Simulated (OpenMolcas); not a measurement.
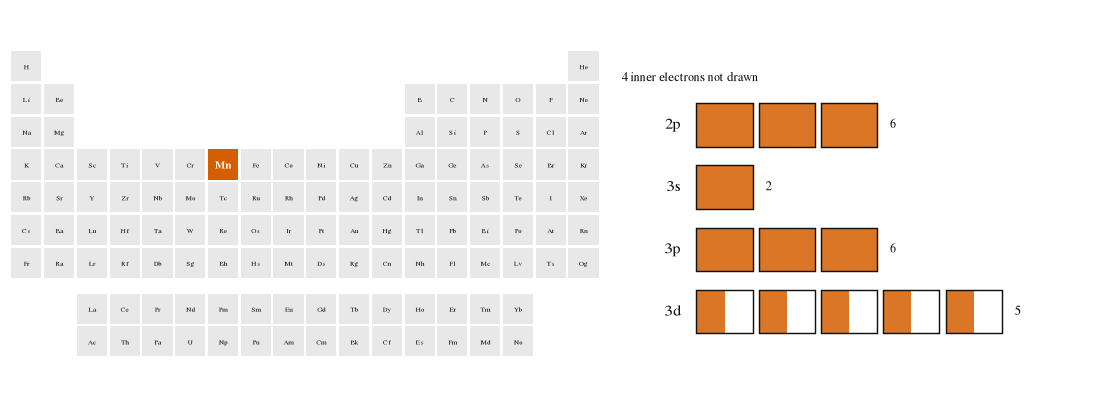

*Left, the place of manganese in the periodic table; right, the outer shells of the leading configuration of the lowest level: a box for each of the 2l + 1 orbitals, shaded by the share of the shell that is filled, with the electron count at the right.*

**Mn²⁺: multiconfigurational calculation (part 1 of 2)**

- system: Mn²⁺, among 4 point charges of −1 e at 1.84 Å, tetrahedron (Td), whose field is part of the energies.
- method: state-averaged CASSCF, active space 5 electrons in the shell 3d, basis ANO-RCC-VDZP, DKH2 scalar Hamiltonian, spin-orbit coupling by RASSI with atomic mean-field integrals (OpenMolcas)

## Input file
```
&GATEWAY
Coord
1

Mn 0.0 0.0 0.0
Basis=ANO-RCC-VDZP
Group=NoSym
NoMove
AngMom=0.0 0.0 0.0
AMFI
XField
4 Angstrom 0
1.062324 1.062324 1.062324 -1.000000
1.062324 -1.062324 -1.062324 -1.000000
-1.062324 1.062324 -1.062324 -1.000000
-1.062324 -1.062324 1.062324 -1.000000
&SEWARD
&RASSCF
FileOrb=start.orb
Symmetry=1
Spin=6
nActEl=5 0 0
Inactive=9
Ras2=5
CIRoot=1 1 1
SDav=1
CIMx=300
Iter=120 100
PrWF=0.3
OrbListing=Nothing
MaxOrb=0
>>> COPY $Project.JobIph JOB001
&RASSCF
FileOrb=start.orb
Symmetry=1
Spin=4
nActEl=5 0 0
Inactive=9
Ras2=5
CIRoot=24 24 1
SDav=24
CIMx=300
Iter=120 100
PrWF=0.3
OrbListing=Nothing
MaxOrb=0
>>> COPY $Project.JobIph JOB002
&RASSCF
FileOrb=start.orb
Symmetry=1
Spin=2
nActEl=5 0 0
Inactive=9
Ras2=5
CIRoot=75 75 1
SDav=75
CIMx=300
Iter=120 100
PrWF=0.3
OrbListing=Nothing
MaxOrb=0
>>> COPY $Project.JobIph JOB003
&RASSI
NrOfJobIphs=3 1 24 75
1
1 2 3 4 5 6 7 8 9 10 11 12 13 14 15 16 17 18 19 20 21 22 23 24
1 2 3 4 5 6 7 8 9 10 11 12 13 14 15 16 17 18 19 20 21 22 23 24 25 26 27
28 29 30 31 32 33 34 35 36 37 38 39 40 41 42 43 44 45 46 47 48 49 50 51
52 53 54 55 56 57 58 59 60 61 62 63 64 65 66 67 68 69 70 71 72 73 74 75
IphNames
JOB001
JOB002
JOB003
EJob
SpinOrbit
DIPRint=1.0
SOCoupling=1000.0
Subsets=2
Property=9
'ANGMOM' 1 'ANGMOM' 2 'ANGMOM' 3 'MLTPL  1' 1 'MLTPL  1' 2 'MLTPL  1' 3
'AMFI' 1 'AMFI' 2 'AMFI' 3
SOProperty=3
'ANGMOM' 1 'ANGMOM' 2 'ANGMOM' 3
```

The file start.orb holds starting orbitals from an earlier step. A driver script formed the levels outside the program, from RASSI's spin-orbit matrix and the active-space energies, averaged over the components of each term or state.

Hardware: 1 CPU thread, shared host.

Launched with:
```bash
OMP_NUM_THREADS=1 MOLCAS_MEM=1689 MOLCAS_PROJECT=a pymolcas a.inp > a.log  # once for each step of the input, in one work folder
```

## Output (extracts)
```
--- SEWARD ---
Basis set label: MN.ANO-RCC...5S4P2D1F.

      Electronic valence basis set:
      ------------------
      Associated Effective Charge  25.000000 au
      Associated Actual Charge     25.000000 au
      Nuclear Model: Point charge

      Shell  nPrim  nBasis  Cartesian Spherical Contaminant
         s      21       5        X
         p      15       4        X
         d      10       2                 X
         f       6       1                 X
                  Relativistic Douglas-Kroll-Hess integrals:
                    - DKH order of Hamiltonian: 2
                    - DKH order of Properties : 0
                  Atomic mean-field integrals
--- RASSCF ---
Wave function specifications:
      -----------------------------

      Number of closed shell electrons          18
      Number of electrons in active shells       5
      Max number of holes in RAS1 space          0
      Max nr of electrons in RAS3 space          0
      Number of inactive orbitals                9
      Number of active orbitals                  5
      Number of secondary orbitals              20
      Spin quantum number                      2.5
      State symmetry                             1
Orbital specifications:
      -----------------------

      Symmetry species                           1
                                                 a
      Frozen orbitals                            0
      Inactive orbitals                          9
      Active orbitals                            5
      RAS1 orbitals                              0
      RAS2 orbitals                              5
      RAS3 orbitals                              0
      Secondary orbitals                        20
      Deleted orbitals                           0
      Number of basis functions                 34
      Number of CSFs                             1
      Number of root(s) required                 1
      Iter CI   SX   CI       RASSCF       Energy    max ROT     max BLB   max BLB  Level Ln srch  Step   QN
          iter iter root      energy       change     param      element    value   shift minimum  type update
 Nr of preliminary CI iterations:   1
      Total energies have been shifted. Add                -1000.00 au
        1   1    6    1  -158.88339979    0.00E+00  -6.33E-02   13  26 1  9.86E-02*  0.25   0.00    SX    NO
        2   1    7    1  -158.90415447   -2.08E-02* -2.53E-02    7  20 1  1.02E-01*  0.37   0.00    SX    NO
        3   1    6    1  -158.90866711   -4.51E-03* -1.44E-02    9  22 1 -4.12E-02*  0.31   0.00    SX    NO
        4   1    6    1  -158.90970097   -1.03E-03* -7.47E-03    7  20 1  2.47E-02*  0.34   0.00    SX    NO
        5   1    6    1  -158.91000864   -3.08E-04*  2.61E-03    8  21 1 -1.29E-02*  0.32   0.66    QN   YES
        6   1    5    1  -158.91012864   -1.20E-04*  3.17E-04   13  21 1 -3.02E-04*  0.33   1.01    QN   YES
        7   1    5    1  -158.91012917   -5.26E-07*  1.75E-04   10  22 1 -1.10E-04*  0.33   1.55    LS   YES
        8   1    5    1  -158.91012924   -7.59E-08* -2.87E-05    9  22 1  8.46E-05   0.33   1.00    QN   YES
        9   1    4    1  -158.91012925   -9.20E-09   5.52E-06    9  10 1  7.74E-06   0.33   1.10    QN   YES
      Convergence after  9 iterations
       10   1    4    1  -158.91012925   -2.91E-10   5.52E-06   12  25 1  2.34E-06   0.33   1.10    QN   YES
      Natural orbitals and occupation numbers for root  1
      sym 1:   1.000000   1.000000   1.000000   1.000000   1.000000
::    RASSCF root number  1 Total energy:  -1158.91012925
--- RASSCF ---
Wave function specifications:
      -----------------------------

      Number of closed shell electrons          18
      Number of electrons in active shells       5
      Max number of holes in RAS1 space          0
      Max nr of electrons in RAS3 space          0
      Number of inactive orbitals                9
      Number of active orbitals                  5
      Number of secondary orbitals              20
      Spin quantum number                      1.5
      State symmetry                             1
Orbital specifications:
      -----------------------

      Symmetry species                           1
                                                 a
      Frozen orbitals                            0
      Inactive orbitals                          9
      Active orbitals                            5
      RAS1 orbitals                              0
      RAS2 orbitals                              5
      RAS3 orbitals                              0
      Secondary orbitals                        20
      Deleted orbitals                           0
      Number of basis functions                 34
      Number of CSFs                            24
      Number of root(s) required                24
      Iter CI   SX   CI       RASSCF       Energy    max ROT     max BLB   max BLB  Level Ln srch  Step   QN
          iter iter root      energy       change     param      element    value   shift minimum  type update
 Nr of preliminary CI iterations:   1
      Total energies have been shifted. Add                -1000.00 au
        1   1    6    0  -158.72602323    0.00E+00  -1.56E-02   13  26 1 -2.30E-02*  0.33   0.00    SX    NO
        2   1    6    0  -158.72737548   -1.35E-03*  4.57E-03    9  20 1 -2.60E-02*  0.30   0.00    SX    NO
        3   1    6    0  -158.72759184   -2.16E-04* -3.61E-03    9  20 1  8.34E-03*  0.31   0.00    SX    NO
        4   1    6    0  -158.72764863   -5.68E-05*  1.81E-03    9  20 1 -6.32E-03*  0.30   0.00    SX    NO
        5   1    6    0  -158.72766559   -1.70E-05*  6.86E-04    9  20 1  3.18E-03*  0.31   0.64    QN   YES
        6   1    5    0  -158.72767357   -7.99E-06*  5.23E-05    9  20 1 -4.84E-05   0.31   1.01    QN   YES
        7   1    4    0  -158.72767359   -1.49E-08*  3.08E-05    9  20 1 -2.10E-05   0.31   1.49    QN   YES
        8   1    3    0  -158.72767359   -2.10E-09   1.76E-06    9  20 1  1.92E-06   0.31   1.02    QN   YES
      Convergence after  8 iterations
        9   1    3    0  -158.72767359   -1.71E-11   1.76E-06    9  20 1  8.19E-07   0.31   1.02    QN   YES
      Natural orbitals and occupation numbers for root  1
      sym 1:   1.431985   0.930971   0.987295   0.574611   1.075139
      Natural orbitals and occupation numbers for root  2
      sym 1:   0.572519   0.932635   1.073423   0.987752   1.433670
      Natural orbitals and occupation numbers for root  3
      sym 1:   0.858207   0.637687   1.367233   0.995828   1.141045
::    RASSCF root number  1 Total energy:  -1158.76801387
::    RASSCF root number  2 Total energy:  -1158.76801387
::    RASSCF root number  3 Total energy:  -1158.76801387
::    RASSCF root number  4 Total energy:  -1158.76623716
::    RASSCF root number  5 Total energy:  -1158.76622434
::    RASSCF root number  6 Total energy:  -1158.76622434
::    RASSCF root number  7 Total energy:  -1158.76622434
::    RASSCF root number  8 Total energy:  -1158.76591279
::    RASSCF root number  9 Total energy:  -1158.76591279
::    RASSCF root number 10 Total energy:  -1158.74209164
::    RASSCF root number 11 Total energy:  -1158.74209164
::    RASSCF root number 12 Total energy:  -1158.74209164
::    RASSCF root number 13 Total energy:  -1158.73152463
::    RASSCF root number 14 Total energy:  -1158.73152463
::    RASSCF root number 15 Total energy:  -1158.73152463
::    RASSCF root number 16 Total energy:  -1158.73100625
::    RASSCF root number 17 Total energy:  -1158.73100625
::    RASSCF root number 18 Total energy:  -1158.67017961
::    RASSCF root number 19 Total energy:  -1158.66845998
::    RASSCF root number 20 Total energy:  -1158.66845998
::    RASSCF root number 21 Total energy:  -1158.66845998
::    RASSCF root number 22 Total energy:  -1158.66832266
::    RASSCF root number 23 Total energy:  -1158.66832266
::    RASSCF root number 24 Total energy:  -1158.66832266
--- RASSCF ---
Wave function specifications:
      -----------------------------

      Number of closed shell electrons          18
      Number of electrons in active shells       5
      Max number of holes in RAS1 space          0
      Max nr of electrons in RAS3 space          0
      Number of inactive orbitals                9
      Number of active orbitals                  5
      Number of secondary orbitals              20
      Spin quantum number                      0.5
      State symmetry                             1
Orbital specifications:
      -----------------------

      Symmetry species                           1
                                                 a
      Frozen orbitals                            0
      Inactive orbitals                          9
      Active orbitals                            5
      RAS1 orbitals                              0
      RAS2 orbitals                              5
      RAS3 orbitals                              0
      Secondary orbitals                        20
      Deleted orbitals                           0
      Number of basis functions                 34
      Number of CSFs                            75
      Number of root(s) required                75
      Iter CI   SX   CI       RASSCF       Energy    max ROT     max BLB   max BLB  Level Ln srch  Step   QN
          iter iter root      energy       change     param      element    value   shift minimum  type update
 Nr of preliminary CI iterations:   1
      Total energies have been shifted. Add                -1000.00 au
        1   1    5    0  -158.61918272    0.00E+00   9.24E-03   13  26 1 -1.35E-02*  0.30   0.00    SX    NO
        2   1    6    0  -158.61965132   -4.69E-04*  2.76E-03    9  20 1 -1.57E-02*  0.29   0.00    SX    NO
        3   1    6    0  -158.61973090   -7.96E-05* -2.28E-03    9  20 1  5.46E-03*  0.30   0.00    SX    NO
        4   1    6    0  -158.61975339   -2.25E-05*  1.16E-03    9  20 1 -4.11E-03*  0.29   0.00    SX    NO
        5   1    6    0  -158.61976062   -7.24E-06* -4.57E-04    9  20 1  2.17E-03*  0.29   0.63    QN   YES
        6   1    4    0  -158.61976435   -3.73E-06*  3.93E-05    9  20 1 -2.86E-05   0.29   1.01    QN   YES
        7   1    4    0  -158.61976436   -6.64E-09   2.55E-05    9  20 1 -1.23E-05   0.29   1.57    QN   YES
      Convergence after  7 iterations
        8   1    4    0  -158.61976436   -1.13E-09   2.55E-05    9  20 1  1.60E-06   0.29   1.57    QN   YES
      Natural orbitals and occupation numbers for root  1
      sym 1:   0.705188   1.335465   0.700571   1.287857   0.970918
      Natural orbitals and occupation numbers for root  2
      sym 1:   1.337920   1.278934   0.960418   0.714119   0.708610
      Natural orbitals and occupation numbers for root  3
      sym 1:   0.710400   1.338409   0.958524   1.277241   0.715426
::    RASSCF root number  1 Total energy:  -1158.70743879
::    RASSCF root number  2 Total energy:  -1158.70743879
::    RASSCF root number  3 Total energy:  -1158.70743879
::    RASSCF root number  4 Total energy:  -1158.70650851
::    RASSCF root number  5 Total energy:  -1158.70648933
::    RASSCF root number  6 Total energy:  -1158.70648933
::    RASSCF root number  7 Total energy:  -1158.70648933
::    RASSCF root number  8 Total energy:  -1158.70558868
::    RASSCF root number  9 Total energy:  -1158.70558868
::    RASSCF root number 10 Total energy:  -1158.70558868
::    RASSCF root number 11 Total energy:  -1158.70544467
::    RASSCF root number 12 Total energy:  -1158.70518753
::    RASSCF root number 13 Total energy:  -1158.70518753
::    RASSCF root number 14 Total energy:  -1158.68295050
::    RASSCF root number 15 Total energy:  -1158.68295050
::    RASSCF root number 16 Total energy:  -1158.68295050
::    RASSCF root number 17 Total energy:  -1158.67816140
::    RASSCF root number 18 Total energy:  -1158.67816140
::    RASSCF root number 19 Total energy:  -1158.67372298
::    RASSCF root number 20 Total energy:  -1158.67372298
::    RASSCF root number 21 Total energy:  -1158.67372298
::    RASSCF root number 22 Total energy:  -1158.67269207
::    RASSCF root number 23 Total energy:  -1158.67013077
::    RASSCF root number 24 Total energy:  -1158.67013077
::    RASSCF root number 25 Total energy:  -1158.67013077
::    RASSCF root number 26 Total energy:  -1158.65924391
::    RASSCF root number 27 Total energy:  -1158.65924391
::    RASSCF root number 28 Total energy:  -1158.65924391
::    RASSCF root number 29 Total energy:  -1158.65828670
::    RASSCF root number 30 Total energy:  -1158.65828670
```

(Continued in part 2.) Outcome of the run: converged.

Run time: the OpenMolcas run behind this took 22 s of wall time on one thread (processor not recorded).
